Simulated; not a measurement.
Run report: In$_{7}$Ga$_{6}$CuP$_{14}$ (charge +1), single-point calculation (part 1 of 2)

In$_{7}$Ga$_{6}$CuP$_{14}$ (defect cell, 28 atoms in the cell, total charge +1), computed with DFT, PBE, dispersion d3bj, plane waves, PAW, spin-polarised.

The structure derives from a Materials Project entry. Figures and captions count atoms from 1; the log counts them from 0 in places.

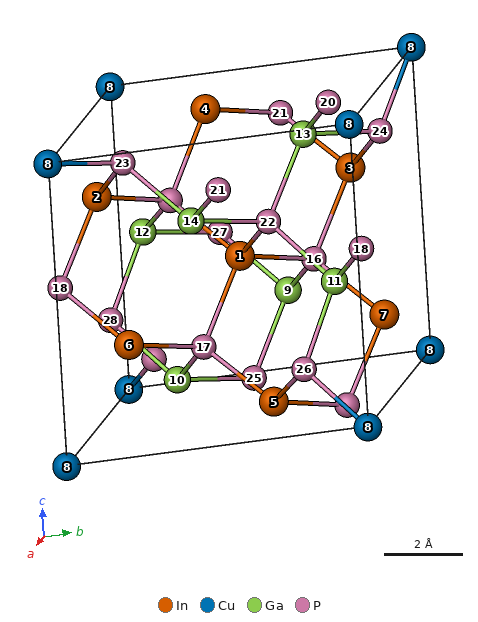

The structure as given in the input (ball-and-stick view of the cell of the calculation, seen slightly off an axis; atoms are numbered from 1 in the order of the input). An atom can appear more than once, as a periodic image.

### Input
```yaml
crystal:
  lattice:
    - [-4.0533365428, 4.6803898881, 6.6453272024]
    - [-2.0266682714, -5.8504873602, 6.6453272024]
    - [6.0800048141, 1.170097472, 6.6453272024]
  atoms:
    - { symbol: In, position: [0.50094203, 0.5013858341, 0.5009210372] }
    - { symbol: In, position: [0.6454732084, 0.0742029012, 0.7882440309] }
    - { symbol: In, position: [0.073464385, 0.7888996028, 0.64598707] }
    - { symbol: In, position: [0.2128535852, 0.3542875872, 0.9316921143] }
    - { symbol: In, position: [0.7884029469, 0.6465936727, 0.0735265091] }
    - { symbol: In, position: [0.9315980512, 0.2131299913, 0.3539628206] }
    - { symbol: In, position: [0.3540361725, 0.932425796, 0.2130803886] }
    - { symbol: Cu, position: [-0.0036688086, -0.002858475, -0.0033761385], spin: 3.0 }
    - { symbol: Ga, position: [0.1384525355, 0.5729772167, 0.285631272] }
    - { symbol: Ga, position: [0.5725857243, 0.286107958, 0.1380239892] }
    - { symbol: Ga, position: [0.7161745742, 0.8550712449, 0.4251599749] }
    - { symbol: Ga, position: [0.2854003931, 0.1390890878, 0.5721364041] }
    - { symbol: Ga, position: [0.4243134429, 0.7172403103, 0.8551565159] }
    - { symbol: Ga, position: [0.8547700852, 0.4255511957, 0.7161409023] }
    - { symbol: P, position: [0.1114237596, 0.1114745606, 0.111250294] }
    - { symbol: P, position: [0.2610663865, 0.6915172319, 0.4049286626] }
    - { symbol: P, position: [0.6909728307, 0.4055347059, 0.2607693184] }
    - { symbol: P, position: [0.8333723444, 0.9764268824, 0.547746505] }
    - { symbol: P, position: [0.4047035639, 0.2615890949, 0.69074448] }
    - { symbol: P, position: [0.547513584, 0.8340557784, 0.9761996888] }
    - { symbol: P, position: [0.9760168695, 0.5481504882, 0.8335209624] }
    - { symbol: P, position: [0.629425792, 0.6305043117, 0.6301722997] }
    - { symbol: P, position: [0.7809204182, 0.1965518108, 0.9190692241] }
    - { symbol: P, position: [0.1957486887, 0.9206417778, 0.7809412997] }
    - { symbol: P, position: [0.3422505996, 0.4878487537, 0.0586930651] }
    - { symbol: P, position: [0.9195945792, 0.7817358215, 0.196174447] }
    - { symbol: P, position: [0.0585780283, 0.3430128819, 0.4870856094] }
    - { symbol: P, position: [0.4874067388, 0.0593732681, 0.34237457] }
  host:
    lattice:
      - [2.0266682714, 1.170097472, 6.6453272024]
      - [-2.0266682714, 1.170097472, 6.6453272024]
      - [0.0, -2.3401949441, 6.6453272024]
    atoms:
      - { symbol: In, position: [0.5005253616, 0.5005253616, 0.5005253616] }
      - { symbol: Ga, position: [0.0002193312, 0.0002193312, 0.0002193312] }
      - { symbol: P, position: [0.1194909212, 0.1194909212, 0.1194909212] }
      - { symbol: P, position: [0.629763386, 0.629763386, 0.629763386] }
total_charge: 1
basis:
  ecutwfc: 420
  xc_grid: 2
kpoints:
  mp_grid: { grid: [2, 2, 2], shift: [0.5, 0.5, 0.5] }
hamiltonian:
  xc: pbe
  dispersion: d3bj
scf:
  occupations: { method: gaussian, width: 0.01 }
  mixing: { preconditioner: local_kerker }
output:
  forces: true
  eigenvalues: true
magnetization:
  spin_polarized: true
```

Run on 4 threads of AMD EPYC (Zen 5), 32 GiB of memory available, shared host.

Command:
```bash
dft run input.yaml --threads 4 --pin off --max-ram 10240MiB --backend cpu --events-out ev --progress --plain --runs-dir out
```

### Log
```
Engine: dft, x86_64-unknown-linux-gnu
Pseudopotentials: kind: paw
Pseudopotential: In, paw, valence charge 13, recommended cutoff 420 eV (normal), In.paw
Pseudopotential: Cu, paw, valence charge 19, recommended cutoff 420 eV (normal), Cu.paw
Pseudopotential: Ga, paw, valence charge 13, recommended cutoff 420 eV (normal), Ga.paw
Pseudopotential: P, paw, valence charge 5, recommended cutoff 420 eV (normal), P.paw
Functional definition: PBE
  parameter kappa = 0.804
  parameter beta = 0.06672455060314922
  exchange = pbe_x(kappa = kappa, mu = beta*pi^2/3)
  correlation = pbe_c(beta = beta)
Crystal: 28 atoms, lattice volume = 661.866 Å³
Basis set: ecut = 420 eV, 12899 PW (Γ), exchange–correlation on 128×128×128 points (8 copies of the dense FFT grid, shifted against one another)
Bands: 158, of which v1, the nominal top of the filled ones, is band 129 counted from 1 (128 counted from 0)
Symmetry: 1 space group operations
Space group: P1 (ITA 1), of the structure as read, at distance tolerance 8.7e-5 Å
Magnetic group: BNS 1.1 (UNI 1), of the structure as read, at distance tolerance 8.7e-5 Å
k-points: 4 of 8 (time reversal used)
Non-local potential: In, projectors of the file, l = 0: 2, l = 1: 2, l = 2: 2, l = 3: 2
Non-local potential: Cu, projectors of the file, l = 0: 3, l = 1: 2, l = 2: 3, l = 3: 1
Non-local potential: Ga, projectors of the file, l = 0: 2, l = 1: 2, l = 2: 3, l = 3: 1
Non-local potential: P, projectors of the file, l = 0: 2, l = 1: 2, l = 2: 2
PAW form: soft (Blöchl's): semilocal exchange-correlation on the pseudo side does not see the compensation charge
PAW one-centre angular grid: In, 590 points (default); XC on 64 Gauss nodes
PAW one-centre angular grid: Cu, 590 points (default); XC on 64 Gauss nodes
PAW one-centre angular grid: Ga, 590 points (default); XC on 64 Gauss nodes
PAW one-centre angular grid: P, 110 points (default); XC on 64 Gauss nodes
Initial density: superposition of atomic densities (chi_scale 0.1, normalization cell)
Starting moments: Σ|m| = 3 μB on 1 of 28 sites
Initial wavefunctions: pseudopotential atomic-orbital guess
Functional: x = pbe(κ = 0.804, μ = 0.2195149727645171), c = pbe(β = 0.06672455060314922)
spin=Collinear: local-Kerker preconditioning applied to the charge; magnetization (m = ρ↑ − ρ↓) channel mixes plain (no charge-response kernel on spin).
SCF iter   1: F=—  HF=-79114.338380 eV  |F-HF|=—  |Δ(HF+E_count)|=         —  Δρ=6.22e-2 (↑6.22e-2 ↓4.73e-2)  dr2=7.86e1  dr2_m=5.38e-1  M=3.000 μB ∫|m|=3.017 μB  β_m=0.30  ethr=3.10e-3  ⟨swp⟩=7.6  Hψ=5177  notcnv=0
SCF iter   2: F=—  HF=-79114.086472 eV  |F-HF|=—  |Δ(HF+E_count)|=   2.52e-1  Δρ=8.45e-2 (↑2.57e-2 ↓8.45e-2)  dr2=2.41e1  dr2_m=1.63e1  M=0.500 μB ∫|m|=0.534 μB  β_m=0.30  ethr=3.10e-3  ⟨swp⟩=3.5  Hψ=2966  notcnv=0  defer=197
SCF iter   3: F=—  HF=-79109.420324 eV  |F-HF|=—  |Δ(HF+E_count)|=    4.67e0  Δρ=4.31e-2 (↑2.66e-2 ↓4.31e-2)  dr2=5.59e0  dr2_m=6.51e0  M=0.500 μB ∫|m|=0.639 μB  β_m=0.30  ethr=3.10e-3  ⟨swp⟩=3.0  Hψ=2778  notcnv=0  defer=196
SCF iter   4: F=—  HF=-79111.310958 eV  |F-HF|=—  |Δ(HF+E_count)|=    1.89e0  Δρ=5.56e-2 (↑3.72e-2 ↓5.56e-2)  dr2=5.18e1  dr2_m=5.74e-1  M=3.000 μB ∫|m|=3.003 μB  β_m=1.00  ethr=2.17e-3  ⟨swp⟩=4.0  Hψ=2645  notcnv=0  defer=190
SCF iter   5: F=—  HF=-79108.670570 eV  |F-HF|=—  |Δ(HF+E_count)|=    2.64e0  Δρ=4.32e-2 (↑2.43e-2 ↓4.32e-2)  dr2=2.38e0  dr2_m=6.88e0  M=0.500 μB ∫|m|=0.672 μB  β_m=0.30  ethr=2.17e-3  ⟨swp⟩=3.5  Hψ=2709  notcnv=0  defer=194
SCF iter   6: F=—  HF=-79108.836062 eV  |F-HF|=—  |Δ(HF+E_count)|=   1.65e-1  Δρ=2.80e-2 (↑1.88e-2 ↓2.80e-2)  dr2=6.46e-1  dr2_m=3.33e0  M=0.500 μB ∫|m|=0.670 μB  β_m=0.30  ethr=9.27e-4  ⟨swp⟩=2.0  Hψ=1617  notcnv=0  defer=194
SCF iter   7: F=—  HF=-79109.001334 eV  |F-HF|=—  |Δ(HF+E_count)|=   1.65e-1  Δρ=2.17e-2 (↑1.28e-2 ↓2.17e-2)  dr2=5.63e-1  dr2_m=1.80e0  M=0.500 μB ∫|m|=0.621 μB  β_m=0.30  ethr=2.51e-4  ⟨swp⟩=1.8  Hψ=1279  notcnv=0  defer=190
SCF iter   8: F=—  HF=-79109.034478 eV  |F-HF|=—  |Δ(HF+E_count)|=   3.31e-2  Δρ=1.28e-2 (↑1.10e-2 ↓1.28e-2)  dr2=3.77e-2  dr2_m=8.61e-1  M=0.500 μB ∫|m|=0.617 μB  β_m=0.30  ethr=2.19e-4  ⟨swp⟩=2.0  Hψ=1436  notcnv=0  defer=190
SCF iter   9: F=—  HF=-79109.081631 eV  |F-HF|=—  |Δ(HF+E_count)|=   4.72e-2  Δρ=1.02e-2 (↑7.80e-3 ↓1.02e-2)  dr2=4.31e-2  dr2_m=4.89e-1  M=0.500 μB ∫|m|=0.586 μB  β_m=0.30  ethr=1.47e-5  ⟨swp⟩=2.8  Hψ=1965  notcnv=0  defer=190
SCF iter  10: F=—  HF=-79109.104116 eV  |F-HF|=—  |Δ(HF+E_count)|=   2.25e-2  Δρ=7.06e-3 (↑6.11e-3 ↓7.06e-3)  dr2=8.79e-3  dr2_m=2.63e-1  M=0.500 μB ∫|m|=0.570 μB  β_m=0.30  ethr=1.47e-5  ⟨swp⟩=2.0  Hψ=1616  notcnv=0  defer=190
Mixer restart at iter 10: flushing history
spin-set hold released at iteration 10 (site moments contracting): the magnetisation degrees of freedom join the quasi-Newton model from the next iteration; the mixer history was flushed
SCF iter  11: F=—  HF=-79109.117776 eV  |F-HF|=—  |Δ(HF+E_count)|=   1.37e-2  Δρ=5.15e-3 (↑5.15e-3 ↓4.55e-3)  dr2=1.45e-3  dr2_m=1.43e-1  M=0.500 μB ∫|m|=0.558 μB  β_m=0.65  ethr=3.42e-6  ⟨swp⟩=2.0  Hψ=2186  notcnv=0  defer=190
SCF iter  12: F=—  HF=-79109.205333 eV  |F-HF|=—  |Δ(HF+E_count)|=   8.76e-2  Δρ=6.41e-3 (↑3.48e-3 ↓6.41e-3)  dr2=5.01e-1  dr2_m=1.32e-2  M=0.500 μB ∫|m|=0.516 μB  β_m=0.37  ethr=5.64e-7  ⟨swp⟩=4.2  Hψ=3592  notcnv=0  defer=190  recentre
SCF iter  13: F=—  HF=-79109.135815 eV  |F-HF|=—  |Δ(HF+E_count)|=   6.95e-2  Δρ=9.22e-4 (↑8.95e-4 ↓9.22e-4)  dr2=9.44e-5  dr2_m=5.00e-3  M=0.500 μB ∫|m|=0.522 μB  β_m=0.72  ethr=5.64e-7  ⟨swp⟩=5.0  Hψ=3163  notcnv=0  defer=190
SCF iter  14: F=—  HF=-79109.136980 eV  |F-HF|=—  |Δ(HF+E_count)|=   1.16e-3  Δρ=7.11e-5 (↑7.11e-5 ↓4.88e-5)  dr2=3.82e-5  dr2_m=1.04e-5  M=0.500 μB ∫|m|=0.515 μB  β_m=0.86  ethr=3.67e-8  ⟨swp⟩=2.9  Hψ=2367  notcnv=0  defer=190
SCF iter  15: F=—  HF=-79109.137010 eV  |F-HF|=—  |Δ(HF+E_count)|=   3.04e-5  Δρ=2.66e-5 (↑2.27e-5 ↓2.66e-5)  dr2=1.18e-5  dr2_m=2.58e-7  M=0.500 μB ∫|m|=0.515 μB  β_m=0.78  ethr=1.49e-8  ⟨swp⟩=2.1  Hψ=2101  notcnv=0  defer=190
SCF iter  16: F=—  HF=-79109.137009 eV  |F-HF|=—  |Δ(HF+E_count)|=   9.22e-7  Δρ=1.21e-5 (↑9.60e-6 ↓1.21e-5)  dr2=2.39e-6  dr2_m=5.85e-8  M=0.500 μB ∫|m|=0.514 μB  β_m=0.89  ethr=4.58e-9  ⟨swp⟩=2.4  Hψ=2116  notcnv=0  defer=190
SCF iter  17: F=—  HF=-79109.137009 eV  |F-HF|=—  |Δ(HF+E_count)|=   1.80e-8  Δρ=2.89e-6 (↑1.67e-6 ↓2.89e-6)  dr2=8.49e-8  dr2_m=1.16e-8  M=0.500 μB ∫|m|=0.514 μB  β_m=0.75  ethr=3.89e-11  ⟨swp⟩=12.9  Hψ=6682  notcnv=0
SCF iter  18: F=—  HF=-79109.137009 eV  |F-HF|=—  |Δ(HF+E_count)|=   1.30e-8  Δρ=2.39e-6 (↑2.31e-6 ↓2.39e-6)  dr2=1.19e-7  dr2_m=1.98e-9  M=0.500 μB ∫|m|=0.514 μB  β_m=0.82  ethr=3.30e-11  ⟨swp⟩=4.0  Hψ=3660  notcnv=0
SCF iter  19: F=—  HF=-79109.137009 eV  |F-HF|=—  |Δ(HF+E_count)|=   2.39e-9  Δρ=2.05e-6 (↑1.69e-6 ↓2.05e-6)  dr2=7.65e-8  dr2_m=8.82e-10  M=0.500 μB ∫|m|=0.514 μB  β_m=0.91  ethr=3.30e-11  ⟨swp⟩=2.0  Hψ=3252  notcnv=0
SCF iter  20: F=-79109.137009 eV  HF=-79109.137009 eV  |F-HF|=3.23e-9  |Δ(HF+E_count)|=   4.37e-9  Δρ=4.68e-7 (↑3.31e-7 ↓4.68e-7)  dr2=3.45e-9  dr2_m=1.69e-10  M=0.500 μB ∫|m|=0.514 μB  ethr=2.98e-11  ⟨swp⟩=3.2  Hψ=2714  notcnv=0
SCF 1 converged in 20 iterations: F = -79109.137009 eV  dr2 = 3.45e-9
  greatest PAW one-centre occupation: 1.000 electrons in one spin orbital (limit 2), on the Cu atom at site 7 (counted from 0), in its partial waves of l = 0
```

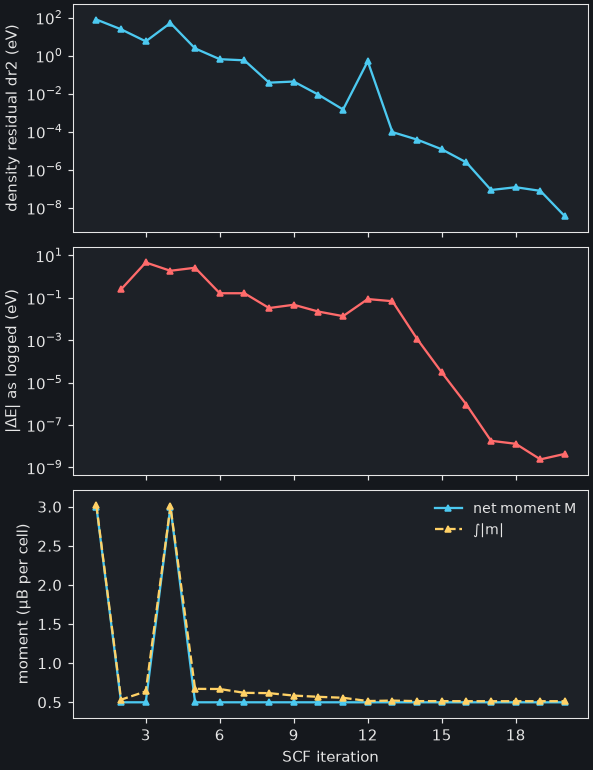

Convergence of the self-consistent field: density residual dr2, size of the energy change and magnetic moment against the SCF iteration. The residual falls unevenly and jumps up by a factor of two or more 2 times on the way down. The net moment goes from 3.0 to 0.5 μB per cell.

```
SCF converged after 20 iterations
Magnetization: 0.5000 μB (128.7500 up, 128.2500 down)
Absolute magnetization: 0.5151 μB (∫|ρ↑−ρ↓|, with the PAW one-centre terms)
Spin contamination: 0.0017 ħ² per cell (⟨S²⟩ above its minimum at these occupations)
Per-site moments (μB) at R_I (Å): [(0.0016976225881825816, 1.0472527830185445), (0.0016691160657051774, 1.0486729727162392), (0.001956181392087756, 1.0484555330140994), (0.0024015901432904224, 1.0467012218871836), (0.0019293124302766482, 1.0486174136260615), (0.002498701992142585, 1.046312078612293), (0.0020171058053263064, 1.046644519864088), (0.0876862534985612, 0.9431160938596244), (0.001314095035885699, 0.988114563519587), (0.0015333880168147032, 0.9884152144505375), (0.0012097660988508415, 0.9900346909206087), (0.0010282404616045848, 0.9880010855357917), (0.001357688795857963, 0.9898376963672451), (0.0014244594742411998, 0.9902646693737693), (0.03998736389471089, 0.9431160938596244), (0.007956989438992824, 0.988114563519587), (0.008779459293411942, 0.9884152144505375), (0.001719848705675366, 0.9900346909206087), (0.005948737720627598, 0.9880010855357917), (0.002058576981393205, 0.9898376963672451), (0.0022394476144782286, 0.9902646693737693), (0.010615797459465249, 1.0131005722036346), (0.02598837116321268, 0.9691087958152103), (0.028943828448713165, 0.9685711747017155), (0.008039789631034825, 1.014125317312564), (0.026913668154909042, 0.9683494105449751), (0.006326401969867612, 1.0133702739110992), (0.005506333358071964, 1.0134601644228634)]
Free energy (F): -79109.137009 eV
Harris-Foulkes:  -79109.137009 eV  (|F-HF|=3.23e-9)
Internal energy: -79109.135301 eV  (E = F + TS)
E sigma→0 (E₀):  -79109.136155 eV
Entropy (-TS):   -0.001708 eV (-0.061 meV/atom)
Fermi energy:    6.244131 eV
--- Per-component energies (eV) ---
  E_band       = -1369.358739
  E_kinetic    = 3643.388812
  E_local      = -29737.657915  (includes V_loc(G=0)·N_el)
  E_nonlocal   = 5978.446165
  E_hartree    = 12941.433274
  E_xc         = -2849.522136
  E_vxc        = -1980.048401  (∫ρ·V_xc dr)
  E_paw        = -50655.834867  (= ΣΔE_a)
  E_vpaw       = -5156.358621  (= ΣTr[D̂ρ^β])
  E_aug_tail   = -0.000162  (compensation charges beyond the density's cutoff)
  E_ewald      = -18420.926215
  E_disp       = -8.462257  (pairwise vdW)
  E_smearing   = -0.001708  (= −TS)
  E_closure    = 0.000000  (closes the sum)
  E_deformation_potential = 12.668549  (in the stress; not in F)
  Σ components = -79109.137009   (vs F -79109.137009, Δ=0.00e0)
```

Timing: the run behind this (28 atoms in its input) took 25 s of wall time on 4 threads of AMD EPYC 9R45 (Zen 5). The machine was shared with other jobs. The program was a development build.
